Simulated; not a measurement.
# Optical response of a layer of ZnCl2 (model structure)

Wanted: the polarisability per area and the absorbance of a ZnCl2 (model structure) sheet. The structure is a model built here, which may or may not match a known phase.

Program: an electronic-structure code. Level of theory: DFT, PBE, plane-wave PAW, default files, scalar-relativistic, independent-particle optical response without local fields. Results are calculated unless marked as measured.

### 1. Starting point

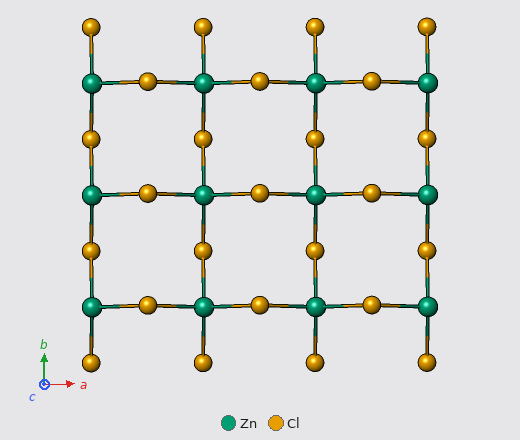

The starting structure, seen from above (zinc teal, chlorine orange). 3×3×1 cells are drawn. Some periodic images of atoms are drawn too.

The cell holds 3 atoms: 1 Zn and 2 Cl. Its edges and angles: a = 3.881 Å, b = 3.878 Å, c = 29.121 Å, α = 90.0°, β = 90.0°, γ = 89.9°. All Cd replaced by Zn in a single layer of CdCl2. Vacuum lies along c. The height across the vacuum is the one that the program set for its solve, not the one typed.

### 2. Relaxation

Spectra hang on bond lengths, so the cell is first brought to its minimum.

This step: DFT, PBE, plane-wave PAW, default files, scalar-relativistic, relaxation.

Contents of input.yaml:

```yaml
crystal:
  lattice:
    - [3.88116114, 0.0, 0.0]
    - [0.0061803, 3.87814269, 0.0]
    - [0.0, 0.0, 18.82076046]
  atoms:
    - { symbol: Zn, position: [0.00858746, 0.49800599, 0.50011409] }
    - { symbol: Cl, position: [0.0, 0.0, 0.42932621] }
    - { symbol: Cl, position: [0.50758646, 0.51474692, 0.57067379] }
  periodic: [true, true, false]
kpoints:
  mp_grid: { grid: [7, 7, 1] }
scf:
  occupations: { method: fermi_dirac, width: 0.05 }
hamiltonian:
  xc: pbe
  pseudopotentials: { kind: paw }
output:
  forces: true
  stress: true
relax:
  f_tol: 0.02
  max_steps: 50
  cell: {}
```

On the command line:

```console
$ dft run input.yaml --threads 4 --pin off --max-ram 8192MiB --backend cpu --events-out ev --progress --plain --runs-dir out
```

Numbers of over 12 decimals in the logs are rounded to 6 here.

Output:

```text
Warning: crystal.periodic: the lattice vector that does not repeat stood 0.000° off the slab's normal, 18.821 Å along it as the deck builds it. The run solves the slab on a vector along the normal, 29.121 Å long, with every atom where it was (on the deck's vector they left 16.16 Å outside them, and the widest stretch free of ions among them is 1.33 Å). A fractional position that the run reports is one of the run's ce [...]
crystal.periodic: the lattice vector that does not repeat stood 0.000° off the slab's normal, 18.821 Å along it as the deck builds it. The run solves the slab on a vector along the normal, 29.121 Å long, with every atom where it was (on the deck's vector they left 16.16 Å outside them, and the widest stretch free of ions among them is 1.33 Å). A fractional position that the run reports is one of the run's cell, which [...]
Engine: dft, x86_64-unknown-linux-gnu
Pseudopotentials: kind: paw
Pseudopotential: Zn, paw, valence charge 12, recommended cutoff 420 eV (normal), Zn.paw
Pseudopotential: Cl, paw, valence charge 7, recommended cutoff 420 eV (normal), Cl.paw
Functional definition: PBE
  parameter kappa = 0.804
  parameter beta = 0.066725
  exchange = pbe_x(kappa = kappa, mu = beta*pi^2/3)
  correlation = pbe_c(beta = beta)
Crystal: 3 atoms, lattice volume = 438.314 Å³
Basis set: ecut = 420 eV, 8657 PW (Γ), exchange–correlation on 54×54×400 points (8 copies of the dense FFT grid, shifted against one another)
Bands: 17, of which v1, the nominal top of the filled ones, is band 13 counted from 1 (12 counted from 0)
Symmetry: 1 space group operations
Space group: P1 (ITA 1), of the structure as read, at distance tolerance 7.6e-5 Å
k-points: 25 of 49 (time reversal used)
Non-local potential: Zn, projectors of the file, l = 0: 2, l = 1: 2, l = 2: 3, l = 3: 1
Non-local potential: Cl, projectors of the file, l = 0: 2, l = 1: 2, l = 2: 2
PAW form: soft (Blöchl's): semilocal exchange-correlation on the pseudo side does not see the compensation charge
PAW one-centre angular grid: Zn, 590 points (default); XC on 64 Gauss nodes
PAW one-centre angular grid: Cl, 110 points (default); XC on 64 Gauss nodes
Initial density: superposition of atomic densities (neutral atoms: chi_scale 0, normalization atom), corrected by the library's trained network
Initial wavefunctions: pseudopotential atomic-orbital guess
Functional: x = pbe(κ = 0.804, μ = 0.219515), c = pbe(β = 0.066725)
SCF iter   1: F=—  HF=-5481.426519 eV  |F-HF|=—  |Δ(HF+E_count)|=         —  Δρ=2.38e-4  dr2=2.67e-4  ethr=1.77e-3  ⟨swp⟩=10.3  Hψ=3448  notcnv=0
preconditioner: auto → Resta (q_TF=auto, 1.704 Å⁻¹)  ε∞=1.6  [insulator: Δε(μ)=3.966 eV  Ē_g=11.805 eV  σ=0.050 eV  W_gap=1.00  n_scr=34 (ndim 8)  ℏωp=9.0 eV  f_vac=0.794  D(μ)=0.00/eV (n_scr^D=0)  ε∞_Penn≈1.6  vacuum switching on, ρ_ref=1.0e-2 e/Å³]
SCF iter   2: F=—  HF=-5481.428426 eV  |F-HF|=—  |Δ(HF+E_count)|=   1.91e-3  Δρ=1.94e-4  dr2=2.73e-4  ethr=1.03e-6  ⟨swp⟩=4.0  Hψ=1509  notcnv=0
SCF iter   3: F=—  HF=-5481.428633 eV  |F-HF|=—  |Δ(HF+E_count)|=   2.08e-4  Δρ=7.72e-5  dr2=1.92e-5  ethr=1.03e-6  ⟨swp⟩=2.0  Hψ=669  notcnv=0
SCF iter   4: F=—  HF=-5481.428578 eV  |F-HF|=—  |Δ(HF+E_count)|=   5.51e-5  Δρ=3.08e-5  dr2=4.76e-6  ethr=7.38e-8  ⟨swp⟩=2.0  Hψ=818  notcnv=0
SCF iter   5: F=—  HF=-5481.428592 eV  |F-HF|=—  |Δ(HF+E_count)|=   1.36e-5  Δρ=2.54e-5  dr2=4.41e-6  ethr=1.83e-8  ⟨swp⟩=3.1  Hψ=867  notcnv=0
SCF iter   6: F=—  HF=-5481.428592 eV  |F-HF|=—  |Δ(HF+E_count)|=   1.58e-7  Δρ=1.05e-5  dr2=1.11e-6  ethr=1.70e-8  ⟨swp⟩=2.8  Hψ=717  notcnv=0
SCF iter   7: F=-5481.428592 eV  HF=-5481.428592 eV  |F-HF|=2.07e-8  |Δ(HF+E_count)|=   3.23e-7  Δρ=1.71e-6  dr2=3.40e-8  ethr=3.85e-10  ⟨swp⟩=4.3  Hψ=2138  notcnv=0
SCF 1 converged in 7 iterations: F = -5481.428592 eV  dr2 = 3.40e-8
  greatest PAW one-centre occupation: 0.987 electrons in one spin orbital (limit 2), on the Zn atom at site 0 (counted from 0), in its partial waves of l = 2
relax step   1: F+E_penalty+E_count = -5481.42859181 eV  Δ(F+E_penalty+E_count) = +0.000e0 eV  max|allowed force component| = 2.715e-1 eV/Å  Δτ_max = 0.0000 Å  P = -1.436 N/m  Ω = 438.314 Å³  fix = [c, alpha, beta]  reactions: c +0.000 N/m; alpha +0.000, beta +0.000 N/m/rad  (7 SCF iters, dr2 threshold 1.00e-7 eV, accepted)
Crystal: 3 atoms, lattice volume = 429.606 Å³
Basis set: ecut = 420 eV, 8453 PW (Γ), exchange–correlation on 54×54×400 points (8 copies of the dense FFT grid, shifted against one another)
Initial density: handed on by an earlier stage of this run
Initial wavefunctions: those handed on with the density
iter 1 solved again at ethr=2.71e-6 eV; its pass at ethr=3.10e-3 eV (dr2=7.05e-4 eV) is discarded
SCF iter   1: F=—  HF=-5481.456061 eV  |F-HF|=—  |Δ(HF+E_count)|=         —  Δρ=4.20e-4  dr2=7.40e-4  ethr=2.71e-6  ⟨swp⟩=3.3  Hψ=3575  notcnv=0
preconditioner: auto → Resta (q_TF=auto, 1.710 Å⁻¹)  ε∞=1.6  [insulator: Δε(μ)=4.081 eV  Ē_g=11.886 eV  σ=0.050 eV  W_gap=1.00  n_scr=34 (ndim 8)  ℏωp=9.1 eV  f_vac=0.794  D(μ)=0.00/eV (n_scr^D=0)  ε∞_Penn≈1.6  vacuum switching on, ρ_ref=1.0e-2 e/Å³]
SCF iter   2: F=—  HF=-5481.455907 eV  |F-HF|=—  |Δ(HF+E_count)|=   1.54e-4  Δρ=2.05e-4  dr2=1.02e-4  ethr=2.71e-6  ⟨swp⟩=2.0  Hψ=568  notcnv=0
SCF iter   3: F=—  HF=-5481.455777 eV  |F-HF|=—  |Δ(HF+E_count)|=   1.30e-4  Δρ=5.60e-5  dr2=1.14e-5  ethr=3.91e-7  ⟨swp⟩=2.5  Hψ=763  notcnv=0
SCF iter   4: F=—  HF=-5481.455780 eV  |F-HF|=—  |Δ(HF+E_count)|=   2.67e-6  Δρ=3.21e-5  dr2=3.63e-6  ethr=4.37e-8  ⟨swp⟩=2.6  Hψ=816  notcnv=0
SCF iter   5: F=-5481.455779 eV  HF=-5481.455779 eV  |F-HF|=5.89e-9  |Δ(HF+E_count)|=   7.78e-7  Δρ=6.48e-6  dr2=1.12e-7  ethr=1.15e-9  ⟨swp⟩=4.5  Hψ=2391  notcnv=0
SCF 2 converged in 5 iterations: F = -5481.455779 eV  dr2 = 1.12e-7
  greatest PAW one-centre occupation: 0.986 electrons in one spin orbital (limit 2), on the Zn atom at site 0 (counted from 0), in its partial waves of l = 2
relax step   2: F+E_penalty+E_count = -5481.45577914 eV  Δ(F+E_penalty+E_count) = -2.719e-2 eV  max|allowed force component| = 1.081e-1 eV/Å  Δτ_max = 0.0167 Å  P = -0.924 N/m  Ω = 429.606 Å³  energy of the carried Pulay correction = +3.464e-4 eV  fix = [c, alpha, beta]  reactions: c +0.000 N/m; alpha +0.000, beta +0.000 N/m/rad  (5 SCF iters, dr2 threshold 3.00e-7 eV, accepted)
Crystal: 3 atoms, lattice volume = 408.134 Å³
Basis set: ecut = 420 eV, 7961 PW (Γ), exchange–correlation on 54×54×400 points (8 copies of the dense FFT grid, shifted against one another)
iter 1 solved again at ethr=1.09e-5 eV; its pass at ethr=3.10e-3 eV (dr2=2.84e-3 eV) is discarded
SCF iter   1: F=—  HF=-5481.478675 eV  |F-HF|=—  |Δ(HF+E_count)|=         —  Δρ=9.32e-4  dr2=2.95e-3  ethr=1.09e-5  ⟨swp⟩=3.8  Hψ=3899  notcnv=0
preconditioner: auto → Resta (q_TF=auto, 1.724 Å⁻¹)  ε∞=1.6  [insulator: Δε(μ)=4.272 eV  Ē_g=12.028 eV  σ=0.050 eV  W_gap=1.00  n_scr=26 (ndim 8)  ℏωp=9.4 eV  f_vac=0.791  D(μ)=0.00/eV (n_scr^D=0)  ε∞_Penn≈1.6  vacuum switching on, ρ_ref=1.0e-2 e/Å³]
SCF iter   2: F=—  HF=-5481.478202 eV  |F-HF|=—  |Δ(HF+E_count)|=   4.74e-4  Δρ=4.55e-4  dr2=5.77e-4  ethr=1.09e-5  ⟨swp⟩=2.0  Hψ=751  notcnv=0
SCF iter   3: F=—  HF=-5481.478224 eV  |F-HF|=—  |Δ(HF+E_count)|=   2.23e-5  Δρ=9.18e-5  dr2=5.25e-5  ethr=2.22e-6  ⟨swp⟩=2.2  Hψ=755  notcnv=0
SCF iter   4: F=—  HF=-5481.478072 eV  |F-HF|=—  |Δ(HF+E_count)|=   1.52e-4  Δρ=3.22e-5  dr2=6.41e-6  ethr=2.02e-7  ⟨swp⟩=3.4  Hψ=1013  notcnv=0
SCF iter   5: F=—  HF=-5481.478071 eV  |F-HF|=—  |Δ(HF+E_count)|=   5.91e-7  Δρ=1.56e-5  dr2=6.12e-7  ethr=2.47e-8  ⟨swp⟩=2.1  Hψ=712  notcnv=0
SCF iter   6: F=-5481.478071 eV  HF=-5481.478071 eV  |F-HF|=6.82e-9  |Δ(HF+E_count)|=   2.07e-7  Δρ=4.18e-6  dr2=6.81e-8  ethr=1.15e-9  ⟨swp⟩=6.0  Hψ=2022  notcnv=0
SCF 3 converged in 6 iterations: F = -5481.478071 eV  dr2 = 6.81e-8
relax step   3: F+E_penalty+E_count = -5481.47807131 eV  Δ(F+E_penalty+E_count) = -2.229e-2 eV  max|allowed force component| = 8.217e-2 eV/Å  Δτ_max = 0.0307 Å  P = +0.035 N/m  Ω = 408.134 Å³  energy of the carried Pulay correction = +1.231e-3 eV  fix = [c, alpha, beta]  reactions: c +0.000 N/m; alpha +0.000, beta +0.000 N/m/rad  (6 SCF iters, dr2 threshold 3.00e-7 eV, accepted)
[...]
relax step   4: F+E_penalty+E_count = -5481.47978103 eV  Δ(F+E_penalty+E_count) = -1.710e-3 eV  max|allowed force component| = 1.069e-2 eV/Å  Δτ_max = 0.0176 Å  P = -0.005 N/m  Ω = 404.899 Å³  energy of the carried Pulay correction = +1.368e-3 eV  fix = [c, alpha, beta]  reactions: c +0.000 N/m; alpha -0.000, beta -0.000 N/m/rad  (5 SCF iters, dr2 threshold 3.00e-7 eV, accepted)
Basis set: ecut = 420 eV, 7913 PW (Γ), exchange–correlation on 50×50×400 points (8 copies of the dense FFT grid, shifted against one another)
Initial wavefunctions: pseudopotential atomic-orbital guess (no wavefunctions were taken with the density)
iter 1 solved again at ethr=1.56e-6 eV; its pass at ethr=3.10e-3 eV (dr2=4.05e-4 eV) is discarded
SCF iter   1: F=—  HF=-5481.478616 eV  |F-HF|=—  |Δ(HF+E_count)|=         —  Δρ=4.49e-5  dr2=2.56e-6  ethr=1.56e-6  ⟨swp⟩=4.0  Hψ=4901  notcnv=0
preconditioner: auto → Resta (q_TF=auto, 1.726 Å⁻¹)  ε∞=1.6  [insulator: Δε(μ)=4.250 eV  Ē_g=12.001 eV  σ=0.050 eV  W_gap=1.00  n_scr=28 (ndim 8)  ℏωp=9.4 eV  f_vac=0.790  D(μ)=0.00/eV (n_scr^D=0)  ε∞_Penn≈1.6  vacuum switching on, ρ_ref=1.0e-2 e/Å³]
SCF iter   2: F=—  HF=-5481.478467 eV  |F-HF|=—  |Δ(HF+E_count)|=   1.49e-4  Δρ=5.47e-5  dr2=5.72e-6  ethr=9.84e-9  ⟨swp⟩=3.0  Hψ=991  notcnv=0
SCF iter   3: F=—  HF=-5481.478468 eV  |F-HF|=—  |Δ(HF+E_count)|=   5.88e-7  Δρ=1.00e-5  dr2=3.62e-7  ethr=9.84e-9  ⟨swp⟩=2.2  Hψ=700  notcnv=0
SCF iter   4: F=—  HF=-5481.478467 eV  |F-HF|=—  |Δ(HF+E_count)|=   4.75e-7  Δρ=1.59e-6  dr2=8.10e-9  ethr=1.39e-9  ⟨swp⟩=2.4  Hψ=735  notcnv=0
SCF iter   5: F=—  HF=-5481.478467 eV  |F-HF|=—  |Δ(HF+E_count)|=   2.27e-9  Δρ=6.45e-7  dr2=7.87e-10  ethr=3.11e-11  ⟨swp⟩=3.2  Hψ=891  notcnv=0
SCF iter   6: F=—  HF=-5481.478467 eV  |F-HF|=—  |Δ(HF+E_count)|=   1.74e-9  Δρ=1.61e-7  dr2=8.86e-11  ethr=3.03e-12  ⟨swp⟩=2.0  Hψ=719  notcnv=0
SCF iter   7: F=-5481.478467 eV  HF=-5481.478467 eV  |F-HF|=3.82e-11  |Δ(HF+E_count)|=  1.24e-10  Δρ=4.90e-8  dr2=1.53e-11  ethr=1.00e-12  ⟨swp⟩=8.0  Hψ=2669  notcnv=0
SCF 5 converged in 7 iterations: F = -5481.478467 eV  dr2 = 1.53e-11
relax step   5: F+E_penalty+E_count = -5481.47846731 eV  Δ(F+E_penalty+E_count) = +1.314e-3 eV  max|allowed force component| = 1.118e-2 eV/Å  Δτ_max = 0.0000 Å  P = -0.008 N/m  Ω = 404.899 Å³  fix = [c, alpha, beta]  reactions: c +0.000 N/m; alpha -0.000, beta -0.000 N/m/rad  stress off target by 9.89e-3 N/m on what of the cell is left free  SCF on the basis re-selected at this cell (its energy is not comparable with the rows above)  (7 SCF iters)
basis re-selected at this cell: Δ(F+E_penalty+E_count) = +1.314e-3 eV, ΔP = -0.002 N/m vs the last step (what re-selecting the basis moved, of the pressure what is left beyond the Pulay correction that the steps carried, after the strain that the cell walked since its last selection, with what the two solves' SCF thresholds leave and, on support functions, any second-order correction that the steps lacked; it is no measure of the basis error at this ecutwfc). The dense FFT grid was sized anew with the basis: this SCF ran on 25×25×200 points, the steps before it on 27×27×200, so part of this shift can come from that change (see relax.cell in the input reference). [rest of the remark cut]
SCF converged after 7 iterations
Free energy (F): -5481.478467 eV
Harris-Foulkes:  -5481.478467 eV  (|F-HF|=3.82e-11)
Internal energy: -5481.478467 eV  (E = F + TS)
E sigma→0 (E₀):  -5481.478467 eV
Fermi energy:    -5.624851 eV
--- Per-component energies (eV) ---
  E_band       = -321.412350
  E_kinetic    = 451.452420
  E_local      = -29014.598065  (includes V_loc(G=0)·N_el)
  E_nonlocal   = 674.733046
  E_hartree    = 14128.438261
  E_xc         = -349.487503
  E_vxc        = -293.442279  (∫ρ·V_xc dr)
  E_paw        = -3149.884429  (= ΣΔE_a)
  E_vpaw       = -396.433895  (= ΣTr[D̂ρ^β])
  E_aug_tail   = -0.000183  (compensation charges beyond the density's cutoff)
  E_ewald      = 11777.867985
  E_smearing   = -0.000000  (= −TS)
  E_closure    = -0.000000  (closes the sum)
  Σ components = -5481.478467   (vs F -5481.478467, Δ=0.00e0)
--- Forces (eV/Å), atoms counted from 1 ---
  atom   1  Zn    -0.00050136     0.00088231     0.00012493
  atom   2  Cl     0.00011695    -0.00048761    -0.01118220
  atom   3  Cl     0.00038941    -0.00038993     0.01105682
  max |Σ_I F_I| component: 5.00e-6 eV/Å
--- 2D stress c σ (N/m, compression-positive) ---
       -0.006743      -0.002022       0.000000
       -0.002022      -0.008586       0.000000
        0.000000       0.000000      -0.000000
  P = ½ c Tr σ = -0.0077 N/m
--- Relaxed structure (4 steps of the walk, 4 accepted, 1 SCFs on fresh bases) ---
  F+E_penalty+E_count = -5481.47846731 eV   max|allowed force component| = 1.118e-2 eV/Å   (the final SCF, on the basis selected at the relaxed cell)
  cell:  # Å, volume = 404.8989 Å³
    - [3.728713, -0.000784915, 0]
    - [0.00515324, 3.728963, 0]
    - [0, 0, 29.120538]
  atoms:
    - { symbol: Zn, position: [0.00542967, 0.504159, 0.323176] }
    - { symbol: Cl, position: [0.00534823, 0.00422017, 0.276642] }
    - { symbol: Cl, position: [0.505396, 0.504374, 0.369715] }
```

Run time: 11 s. Hardware: 4 threads of Intel Xeon 6975P-C (Granite Rapids), shared host; peak memory 0.76 GiB; 40 s of CPU time.

With the open boundary the program solves in a cell lengthened to 29.1 Å along the normal; volumes below are of that cell.

Step by step:

| step | energy less that of the first step (eV) | largest force component (eV/Å) | volume (Å³) |
| --- | --- | --- | --- |
| 1 | 0.0000 | 0.2715 | 438.31 |
| 2 | -0.0272 | 0.1081 | 429.61 |
| 3 | -0.0495 | 0.0822 | 408.13 |
| 4 | -0.0512 | 0.0107 | 404.90 |
| 5* | -0.0499 | 0.0112 | 404.90 |

Relaxation steps marked * repeat the geometry before them on a plane-wave basis chosen anew for their cell, so energy and pressure can jump there.

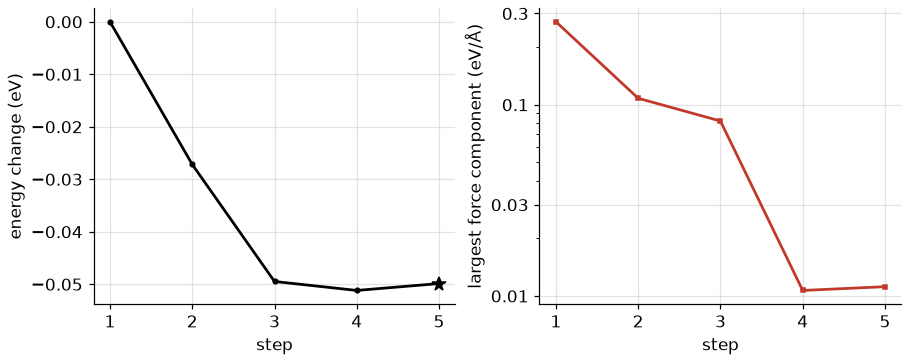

Energy and largest force along the relaxation. Stars mark steps on a basis chosen anew.

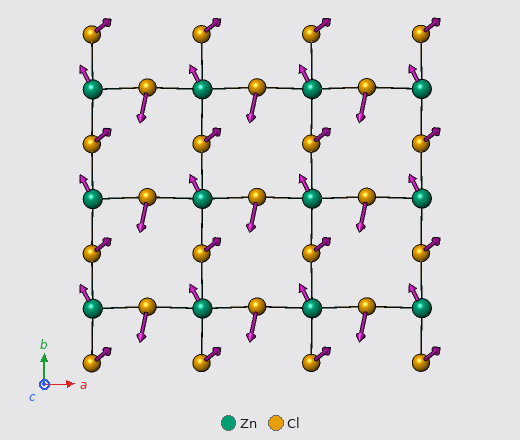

Displacements in the relaxation, exaggerated, measured against the changing cell; the longest in the cell stands for 0.05 Å. 3×3×1 cells are drawn. Some periodic images of atoms are drawn too.

```
cell as run  before  after  change
      a (Å)   3.881  3.729  -3.9 %
      b (Å)   3.878  3.729  -3.8 %
      γ (°)   89.91  89.93  +0.0 %
```

The atoms that moved most (Å, along periodic axes as changes of fractional coordinates times the final cell, across vacuum about the mean position):

```csv
atom,dx,dy,dz,length
Cl3,-0.008,-0.039,0.026,0.047
Cl2,0.020,0.016,-0.024,0.035
Zn1,-0.012,0.023,-0.001,0.026
```

The relaxed structure:

```xyz
3
Lattice="3.7287 -0.0008 0.0000 0.0052 3.7290 0.0000 0.0000 0.0000 29.1205" Properties=species:S:1:pos:R:3
Zn    0.0228    1.8800    9.4111
Cl    0.0200    0.0157    8.0559
Cl    1.8871    1.8804   10.7663
```

The relaxation ends with a largest force component of 0.011 eV/Å.

(Continued in part 2 of 2.)

[Logs are printed without paths, hosts, clocks, repeated set-up lines and the standing remarks that a program may print on its own settings, such as how far it seeks lower states.]

[Hosts, paths, dates, database ids (printed as entryN), source tags and the programs' standing remarks are cut or masked in the printed files.]
